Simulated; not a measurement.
# Zr2Fe: structure and electronic properties, part 3 of 3

This session takes Zr2Fe and sets out to relax cell and atoms, compute bands, density of states and charges and compare with the cell as listed.

DFT PBEsol, scalar-relativistic, plane waves, PAW.

### Step 4. Electronic structure at the relaxed geometry

The input, input.yaml:

```yaml
crystal:
  lattice:
    - [-3.0898713372, 3.0898713372, 2.8225750104]
    - [3.0898713372, -3.0898713372, 2.8225750104]
    - [3.0898713372, 3.0898713372, -2.8225750104]
  atoms:
    - { symbol: Zr, position: [0.6792885893, 0.1792885893, 0.8585771786] }
    - { symbol: Zr, position: [0.1792885893, 0.3207114107, 0.5] }
    - { symbol: Zr, position: [0.3207114107, 0.8207114107, 0.1414228214] }
    - { symbol: Zr, position: [0.8207114107, 0.6792885893, 0.5] }
    - { symbol: Fe, position: [0.25, 0.25, 0.0] }
    - { symbol: Fe, position: [0.75, 0.75, 0.0] }
basis:
  ecutwfc: 420
kpoints:
  mp_grid: { grid: [8, 8, 8] }
  band_path:
    path:
      - [[0.0, 0.0, 0.0], [0.0, 0.0, 0.5], [-0.5, 0.5, 0.5], [0.0, 0.0, 0.0], [0.45861724, 0.45861724, -0.45861724]]
      - [[-0.45861724, 0.54138276, 0.45861724], [-0.5, 0.5, 0.5]]
      - [[0.0, 0.0, 0.5], [0.25, 0.25, 0.25], [0.0, 0.5, 0.0], [0.0, 0.0, 0.0]]
    npoints: 14
hamiltonian:
  xc: pbesol
scf:
  occupations: { method: gaussian, width: 0.1 }
  n_extra_bands: 15
output:
  forces: true
  stress: true
  eigenvalues: true
  populations: true
  dos: { projected: true, de: 0.02, nscf_kmesh: { grid: [12, 12, 12] } }
  bader: true
```

Launch:

```bash
$ dft run input.yaml --threads 1 --pin off --max-ram 2560MiB --backend cpu --events-out ev --progress --plain --runs-dir out
```

The log of the run:

```text
Warning: RAYON_NUM_THREADS=1 ignored (pool sized by the plan → 1); use --threads N
scf.n_extra_bands = 15 over 40 filled bands (N_el = 80.0): the run solves 55 bands
Engine: dft, aarch64-unknown-linux-gnu
Pseudopotentials: kind: paw
Pseudopotential: Zr, paw, valence charge 12, recommended cutoff 420 eV (normal), Zr.paw
Pseudopotential: Fe, paw, valence charge 16, recommended cutoff 420 eV (normal), Fe.paw
Functional definition: PBEsol
  exchange = pbesol_x
  correlation = pbesol_c
Crystal: 6 atoms, lattice volume = 107.792 Å³
Basis set: ecut = 420 eV, 2105 PW (Γ), exchange–correlation on 72×72×72 points (8 copies of the dense FFT grid, shifted against one another)
Bands: 55, of which v1, the nominal top of the filled ones, is band 40 counted from 1 (39 counted from 0)
Symmetry: 16 space group operations
Space group: I4/mcm (ITA 140), of the structure as read, at distance tolerance 4.8e-5 Å
k-points: 59 of 512
Non-local potential: Zr, projectors of the file, l = 0: 3, l = 1: 2, l = 2: 2, l = 3: 2
Non-local potential: Fe, projectors of the file, l = 0: 3, l = 1: 2, l = 2: 3, l = 3: 1
PAW form: soft (Blöchl's): semilocal exchange-correlation on the pseudo side does not see the compensation charge
PAW frozen core: Zr, regenerated for the run's functional, and the local potential with it (the file was generated under x = pbe(κ = 0.804, μ = 0.2195149727645171), c = pbe(β = 0.06672455060314922))
PAW frozen core: Fe, regenerated for the run's functional, and the local potential with it (the file was generated under x = pbe(κ = 0.804, μ = 0.2195149727645171), c = pbe(β = 0.06672455060314922))
PAW one-centre angular grid: Zr, 590 points (default); XC on 64 Gauss nodes
PAW one-centre angular grid: Fe, 590 points (default); XC on 64 Gauss nodes
Initial density: superposition of atomic densities (neutral atoms: chi_scale 0, normalization atom), corrected by the library's trained network
Initial wavefunctions: pseudopotential atomic-orbital guess
Functional: x = pbesol(κ = 0.804, μ = 0.12345679012345678), c = pbesol(β = 0.046)
SCF iter   1: F=—  HF=-25413.336648 eV  |F-HF|=—  |Δ(HF+E_count)|=         —  Δρ=1.84e-2  dr2=3.02e-1  ethr=1.77e-3  ⟨swp⟩=4.9  Hψ=10081  notcnv=0  defer=8
preconditioner: auto → Kerker (q_TF=auto, 2.596 Å⁻¹)  [metal: Δε(μ)=0.008 eV  Ē_g=4.287 eV  σ=0.100 eV  W_gap=0.05  n_scr=34 (ndim 8)  ℏωp=20.2 eV  f_vac=0.000  D(μ)=5.61/eV (n_scr^D=54)]
SCF iter   2: F=—  HF=-25413.319239 eV  |F-HF|=—  |Δ(HF+E_count)|=   1.74e-2  Δρ=7.65e-3  dr2=5.41e-2  ethr=3.78e-4  ⟨swp⟩=2.0  Hψ=4183  notcnv=0  defer=142
SCF iter   3: F=—  HF=-25413.315585 eV  |F-HF|=—  |Δ(HF+E_count)|=   3.65e-3  Δρ=8.57e-4  dr2=7.25e-4  ethr=6.77e-5  ⟨swp⟩=1.4  Hψ=2880  notcnv=0  defer=142
SCF iter   4: F=—  HF=-25413.315572 eV  |F-HF|=—  |Δ(HF+E_count)|=   1.31e-5  Δρ=2.40e-4  dr2=5.18e-5  ethr=9.06e-7  ⟨swp⟩=2.0  Hψ=3471  notcnv=0  defer=142
SCF iter   5: F=—  HF=-25413.315573 eV  |F-HF|=—  |Δ(HF+E_count)|=   1.21e-6  Δρ=9.31e-5  dr2=3.73e-6  ethr=6.48e-8  ⟨swp⟩=2.6  Hψ=4951  notcnv=0  defer=142
SCF iter   6: F=—  HF=-25413.315572 eV  |F-HF|=—  |Δ(HF+E_count)|=   9.17e-7  Δρ=3.34e-5  dr2=1.07e-6  ethr=4.67e-9  ⟨swp⟩=2.0  Hψ=5188  notcnv=0  defer=142
SCF iter   7: F=-25413.315572 eV  HF=-25413.315572 eV  |F-HF|=4.93e-8  |Δ(HF+E_count)|=   4.26e-8  Δρ=7.41e-6  dr2=6.25e-8  ethr=1.25e-10  ⟨swp⟩=7.1  Hψ=13399  notcnv=0
SCF 1 converged in 7 iterations: F = -25413.315572 eV  dr2 = 6.25e-8
NSCF: frozen V_eff on 115 k-points
NSCF: frozen V_eff on 163 k-points
SCF converged after 7 iterations
Free energy (F): -25413.315572 eV
Harris-Foulkes:  -25413.315572 eV  (|F-HF|=4.93e-8)
Internal energy: -25413.287051 eV  (E = F + TS)
E sigma→0 (E₀):  -25413.301312 eV
Entropy (-TS):   -0.028521 eV (-4.753 meV/atom)
Fermi energy:    15.742473 eV
--- Per-component energies (eV) ---
  E_band       = -787.869240
  E_kinetic    = 2053.856424
  E_local      = -8017.923604  (includes V_loc(G=0)·N_el)
  E_nonlocal   = 760.435576
  E_hartree    = 3205.132607
  E_xc         = -881.283790
  E_vxc        = -1071.163943  (∫ρ·V_xc dr)
  E_paw        = -14270.130380  (= ΣΔE_a)
  E_vpaw       = -923.360235  (= ΣTr[D̂ρ^β])
  E_aug_tail   = 0.001766  (compensation charges beyond the density's cutoff)
  E_ewald      = -8264.396936
  E_core_change = 1.021285  (= ΣΔE_core)
  E_smearing   = -0.028521  (= −TS)
  E_closure    = -0.000000  (closes the sum)
  Σ components = -25413.315572   (vs F -25413.315572, Δ=0.00e0)
--- Forces (eV/Å), atoms counted from 1 ---
  atom   1  Zr    -0.00031047    -0.00031047     0.00000000
  atom   2  Zr     0.00031047    -0.00031047     0.00000000
  atom   3  Zr     0.00031047     0.00031047     0.00000000
  atom   4  Zr    -0.00031047     0.00031047    -0.00000000
  atom   5  Fe    -0.00000000    -0.00000000     0.00000000
  atom   6  Fe    -0.00000000     0.00000000     0.00000000
  max |Σ_I F_I| component: 7.71e-17 eV/Å
--- Stress (GPa, compression-positive) ---
       -0.008350       0.000000       0.000000
        0.000000      -0.008350      -0.000000
        0.000000       0.000000       0.006487
  P = ⅓ Tr σ = -0.0034 GPa (-0.034 kbar)
--- Band table (eV; the first three rows and the last of 59) ---
  k-point 0: bands = ["-70.4114", "-70.4054", "-36.6690", "-36.6690", "-36.6612", "-36.6612", "-36.5968", "-36.5226", "-32.5136", "-32.3944", "-32.3453", "-32.3453", "-10.9575", "-10.8086", "-10.8086", "-10.7377", "-10.7377", "-10.6424", "-10.5551", "-10.2929", "-10.2302", "-10.2006", "-10.2006", "-10.1854", "9.5211", "12.1786", "12.3867", "13.0860", "13.0860", "13.2083", "13.7929", "14.1546", "14.1559", "14.7383", "14.7871", "14.7871", "15.4716", "15.4716", "15.9218", "16.6500", "16.6500", "16.7871", "16.8396", "16.8549", "16.8549", "16.8802", "17.2759", "17.4537", "18.0407", "19.1404", "19.1404", "19.9460", "20.4364", "20.8811", "20.8811"]
  k-point 1: bands = ["-70.4114", "-70.4054", "-36.6697", "-36.6690", "-36.6612", "-36.6611", "-36.5971", "-36.5226", "-32.5069", "-32.3967", "-32.3486", "-32.3449", "-10.9432", "-10.8170", "-10.8110", "-10.7550", "-10.7341", "-10.6155", "-10.5172", "-10.2834", "-10.2744", "-10.2428", "-10.1892", "-10.1862", "9.6958", "12.2682", "12.3179", "13.1826", "13.1914", "13.2729", "13.7231", "13.9503", "14.1509", "14.7952", "14.8147", "14.9026", "15.3422", "15.7282", "15.8029", "16.2482", "16.4467", "16.5483", "16.6170", "16.7703", "16.8977", "17.1331", "17.2878", "17.7159", "18.2635", "18.8143", "19.0862", "20.2159", "20.4562", "20.6130", "21.0398"]
  k-point 2: bands = ["-70.4114", "-70.4054", "-36.6714", "-36.6688", "-36.6612", "-36.6609", "-36.5977", "-36.5226", "-32.4887", "-32.4029", "-32.3580", "-32.3440", "-10.8969", "-10.8362", "-10.8167", "-10.7731", "-10.7107", "-10.5544", "-10.4531", "-10.3541", "-10.3521", "-10.2606", "-10.1994", "-10.1891", "10.1880", "12.2531", "12.5040", "13.3425", "13.3557", "13.4760", "13.4763", "13.7164", "14.1636", "14.8141", "14.8825", "15.1064", "15.1989", "15.4503", "15.6519", "16.0081", "16.1479", "16.2299", "16.4677", "16.5576", "16.9392", "17.0674", "17.3631", "18.1574", "18.3359", "18.7947", "18.9818", "19.8358", "20.4813", "20.5111", "21.2313"]
  k-point 58: bands = ["-70.4113", "-70.4054", "-36.6734", "-36.6734", "-36.6606", "-36.6606", "-36.6005", "-36.5225", "-32.4145", "-32.4145", "-32.4064", "-32.3418", "-11.0229", "-10.9849", "-10.8486", "-10.6926", "-10.6714", "-10.6714", "-10.4266", "-10.2439", "-10.2439", "-10.2433", "-10.2033", "-10.2033", "12.7265", "12.7944", "12.8459", "12.8459", "13.2432", "14.0424", "14.0969", "14.1532", "14.1532", "14.2988", "14.3073", "14.3861", "14.3861", "14.9204", "15.1397", "15.8101", "15.8101", "16.0768", "16.1629", "17.1248", "17.1248", "17.5330", "17.7963", "17.9646", "18.1976", "18.1979", "18.1979", "18.9068", "19.4329", "19.4329", "19.9862"]
--- Löwdin populations: 6 sites ---
  site symbol       q [e]
     0     Zr     11.9174
     1     Zr     11.9174
     2     Zr     11.9174
     3     Zr     11.9174
     4     Fe     15.8963
     5     Fe     15.8963
  spilling = 0.006721 (of n_electrons = 80.000000)
--- Bader charges: 6 sites ---
  site symbol  charge [e]  shift [e]
     0     Zr      0.7670     0.0002
     1     Zr      0.7670     0.0002
     2     Zr      0.7670     0.0002
     3     Zr      0.7670     0.0002
     4     Fe     -1.5343     0.0004
     5     Fe     -1.5338     0.0004
  estimated error of the sums over rays = 6.9e-4 e
```

It took 1.8 min on 1 thread of Arm Neoverse V2, shared host; peak memory 0.77 GiB.

Per atom:

```tsv
atom	Löwdin electrons	Bader charge (e)	Bader volume (Å³)
Zr1	11.92	+0.77	17.8
Zr2	11.92	+0.77	17.8
Zr3	11.92	+0.77	17.8
Zr4	11.92	+0.77	17.8
Fe5	15.90	-1.53	18.3
Fe6	15.90	-1.53	18.3
```

The Löwdin counts miss 0.54 of the 80 electrons, which the atomic orbitals do not span, so they are no charges.

From bands.tsv, the levels nearest the Fermi level at the path's corners, in eV from the Fermi level:

```
point  band 37  band 38  band 39  band 40  band 41  band 42  band 43  band 44
    Γ    -0.27    -0.27     0.18     0.91     0.91     1.04     1.10     1.11
    X    -0.77    -0.62    -0.55    -0.06     0.49     0.51     0.72     0.74
    M    -1.36    -0.82    -0.60     0.07     0.07     0.33     0.42     1.38
    Γ    -0.27    -0.27     0.18     0.91     0.91     1.04     1.10     1.11
    Z    -1.27    -0.88    -0.69     0.04     0.04     0.32     0.51     1.37
   Z0    -1.27    -0.88    -0.69     0.04     0.04     0.32     0.51     1.37
    M    -1.36    -0.82    -0.60     0.07     0.07     0.33     0.42     1.38
    X    -0.77    -0.62    -0.55    -0.06     0.49     0.51     0.72     0.74
    P    -1.23    -1.23     0.01     0.01     0.10     0.10     0.64     0.64
    N    -0.99    -0.99    -0.03    -0.03     0.28     0.28     0.96     0.96
    Γ    -0.27    -0.27     0.18     0.91     0.91     1.04     1.10     1.11
```

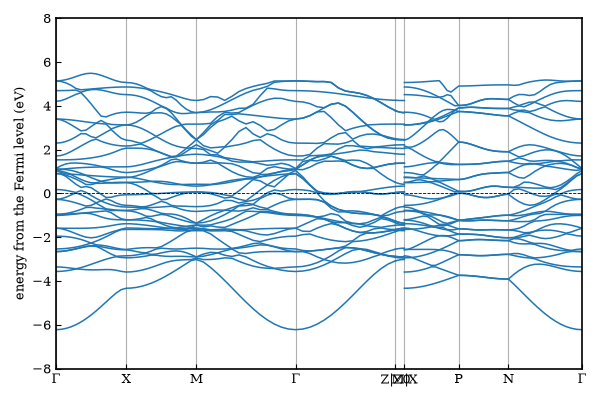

Bands along the path. Deeper bands lie below the window drawn.

States per cell in windows of 1 eV, from dos.tsv and pdos.tsv (zero at the Fermi level):

```csv
from,to,total,Zr 5s,Zr 4d,Fe 3d
-6,-5,0.43,0.26,0.02,0.00
-5,-4,1.06,0.49,0.15,0.04
-4,-3,3.41,0.73,1.51,0.58
-3,-2,7.52,0.74,3.27,3.20
-2,-1,10.75,0.31,3.49,6.44
-1,0,8.85,0.38,3.96,3.96
0,1,6.42,0.27,4.05,1.62
1,2,7.61,0.23,4.60,2.14
2,3,3.67,0.14,2.72,0.61
3,4,5.54,0.11,4.62,0.55
```

The solved bands begin to run out at 4.2 eV, so nothing above is shown.

A further 48 or so states lie below the table's range.

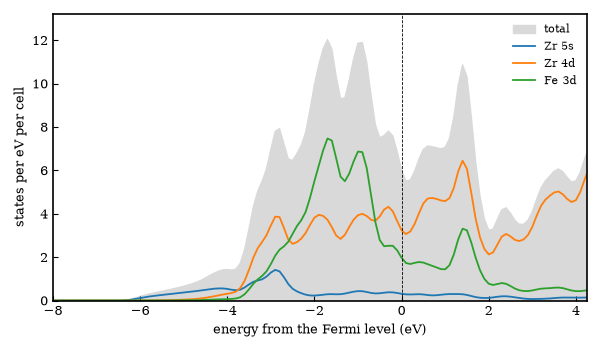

Total and projected density of states, smoothed over about 0.40 eV.

### Step 5. Back to the database's cell

The input, input.yaml:

```yaml
crystal:
  lattice:
    - [-3.1925, 3.1925, 2.798]
    - [3.1925, -3.1925, 2.798]
    - [3.1925, 3.1925, -2.798]
  atoms:
    - { symbol: Zr, position: [0.6728, 0.1728, 0.8456] }
    - { symbol: Zr, position: [0.1728, 0.3272, 0.5] }
    - { symbol: Zr, position: [0.3272, 0.8272, 0.1544] }
    - { symbol: Zr, position: [0.8272, 0.6728, 0.5] }
    - { symbol: Fe, position: [0.25, 0.25, 0.0] }
    - { symbol: Fe, position: [0.75, 0.75, 0.0] }
basis:
  ecutwfc: 420
kpoints:
  mp_grid: { grid: [8, 8, 8] }
hamiltonian:
  xc: pbesol
scf:
  occupations: { method: gaussian, width: 0.1 }
output:
  forces: true
  stress: true
  eigenvalues: true
  populations: true
```

Launch:

```bash
$ dft run input.yaml --threads 1 --pin off --max-ram 2560MiB --backend cpu --events-out ev --progress --plain --runs-dir out
```

The log of the run, cut to the lines that bear on the results:

```text
[...]
SCF converged after 8 iterations
Free energy (F): -25413.053338 eV
[...]
E sigma→0 (E₀):  -25413.034279 eV
Entropy (-TS):   -0.038118 eV (-6.353 meV/atom)
Fermi energy:    14.735326 eV
[...]
--- Forces (eV/Å), atoms counted from 1 ---
  atom   1  Zr     0.35026645     0.35026645     0.00000000
  atom   2  Zr    -0.35026645     0.35026645     0.00000000
  atom   3  Zr    -0.35026645    -0.35026645     0.00000000
[...]
       -8.992197       0.000000       0.000000
        0.000000      -8.992197       0.000000
       -0.000000      -0.000000      -5.885869
  P = ⅓ Tr σ = -7.9568 GPa (-79.568 kbar)
--- Band table (eV; the first three rows and the last of 59) ---
[...]
--- Löwdin populations: 6 sites ---
  site symbol       q [e]
     0     Zr     11.9041
     1     Zr     11.9041
     2     Zr     11.9041
     3     Zr     11.9041
     4     Fe     15.8958
     5     Fe     15.8958
  spilling = 0.007399 (of n_electrons = 80.000000)
```

Wall time 20 s (1 thread of Arm Neoverse V2, shared host); peak memory 0.52 GiB.

By site:

```tsv
atom	Löwdin electrons
Zr1	11.90
Zr2	11.90
Zr3	11.90
Zr4	11.90
Fe5	15.90
Fe6	15.90
```

The Löwdin counts miss 0.59 of the 80 electrons, which the atomic orbitals do not span, so they are no charges.

### Step 6. Atoms relaxed in the listed cell

input.yaml, as its differences from that of step 5:

```diff
@@ -24,2 +24,5 @@
   eigenvalues: true
-  populations: true
+relax:
+  adjacent_minimum: "off"
+  f_tol: 0.01
+  max_steps: 40
```

Launch:

```bash
$ dft run input.yaml --threads 1 --pin off --max-ram 2560MiB --backend cpu --events-out ev --progress --plain --runs-dir out
```

The log of the run, cut to the lines that bear on the results:

```text
[...]
relax step   4: F+E_penalty+E_count = -25413.11319934 eV  Δ(F+E_penalty+E_count) = -5.652e-4 eV  max|allowed force component| = 1.698e-3 eV/Å  Δτ_max = 0.0060 Å  (6 SCF iters, accepted)
SCF converged after 6 iterations
Free energy (F): -25413.113199 eV
[...]
E sigma→0 (E₀):  -25413.097042 eV
Entropy (-TS):   -0.032315 eV (-5.386 meV/atom)
Fermi energy:    14.723981 eV
[...]
  atoms:
    - { symbol: Zr, position: [0.6793120809101793, 0.1793120809101794, 0.8586241618203588] }
    - { symbol: Zr, position: [0.1793120809101794, 0.3206879190898206, 0.5] }
    - { symbol: Zr, position: [0.32068791908982053, 0.8206879190898205, 0.14137583817964114] }
    - { symbol: Zr, position: [0.8206879190898206, 0.6793120809101793, 0.5] }
    - { symbol: Fe, position: [0.24999999999999997, 0.24999999999999997, -9.056243675159526e-19] }
    - { symbol: Fe, position: [0.7499999999999999, 0.7499999999999999, -9.056243675159526e-19] }
```

It took 71 s on 1 thread of Arm Neoverse V2, shared host; peak memory 0.54 GiB.

### Step 7. Outcome

This closing draws on all 3 parts. Changes of volume or cell count from the first structure of part 1.

```
                                                               quantity                                                                      value
                                            relaxed cell (conventional)  a = 6.180 Å, b = 6.180 Å, c = 5.645 Å, α = 90.00°, β = 90.00°, γ = 90.00°
                                                   space group (0.01 Å)                                                           I4/mcm (No. 140)
                                                                 volume                                                              17.97 Å³/atom
formation energy (elements from runs with the same settings, not shown)                                                              -0.18 eV/atom
                                                                    gap                                                               none (metal)
                                              states at the Fermi level                                                       5.03 per eV per cell
                                                          Bader charges                                                       Zr +0.77, Fe -1.53 e
                                                            listed cell           44.5 meV/atom above the relaxed cell, -8.0 GPa, gap none (metal)
                                             listed cell, atoms relaxed           34.0 meV/atom above the relaxed cell, -7.1 GPa, gap none (metal)
```

In words: The cell shrank by 5.5 % in volume on relaxing. That is more than thermal expansion of the reported cell explains. It comes out metallic. Of the projected weight within 0.25 eV of the Fermi level, the largest part is Zr 4d (57 %) and Fe 3d (35 %). Bader charges reach 1.5 e, so charge transfer in this metal is strong. Held at the listed cell, the crystal is under -7.1 GPa and lies 34.0 meV/atom higher. A spin-polarised run here lost its starting moments, which speaks against magnetism, though one start doesn't rule it out.
